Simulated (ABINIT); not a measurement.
# RbBH₄: electron bands

RbBH₄, cubic, space group F4̄3m (No. 216); a = 6.906 Å. The plot shows bands taken from a PBEsol calculation by ABINIT (a plane-wave cutoff of 925 eV). Dots are the computed points. Zero is the top of the valence band.

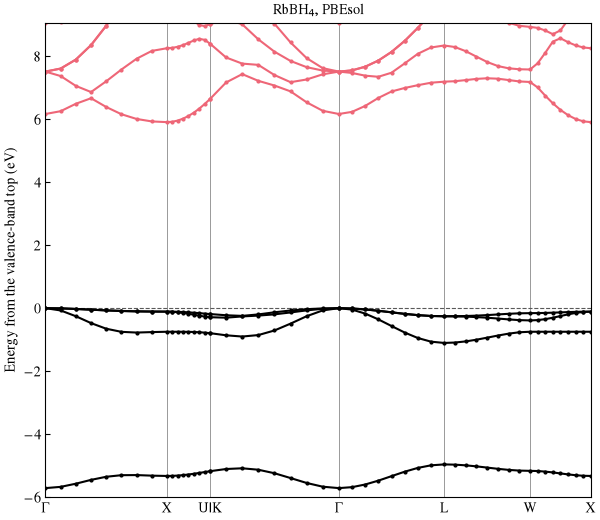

**Where on the path is the highest filled state?** At Γ.

**Where is the bottom of the conduction band?** At X.

**Is the gap on this path direct, and how large is it?** Indirect, 5.91 eV; the smallest vertical gap is 6.02 eV.

Gaps from PBEsol tend to fall short of measured ones, often by a third or more. The run says nothing on whether this crystal structure is the stable one.

Measured cost of this study's runs, whether or not they are used above (ABINIT, PBEsol, RbBH4, 6 atoms, cutoff 34 Ha), all on 4 MPI ranks of Arm Neoverse V2, shared host:

| run | k-mesh | wall time |
| --- | --- | --- |
| SCF | 6×6×6 | 14 s |
| bands | – | 18 s |

Each time is that of one step. Some steps read the files of earlier runs, which need not all be listed here.
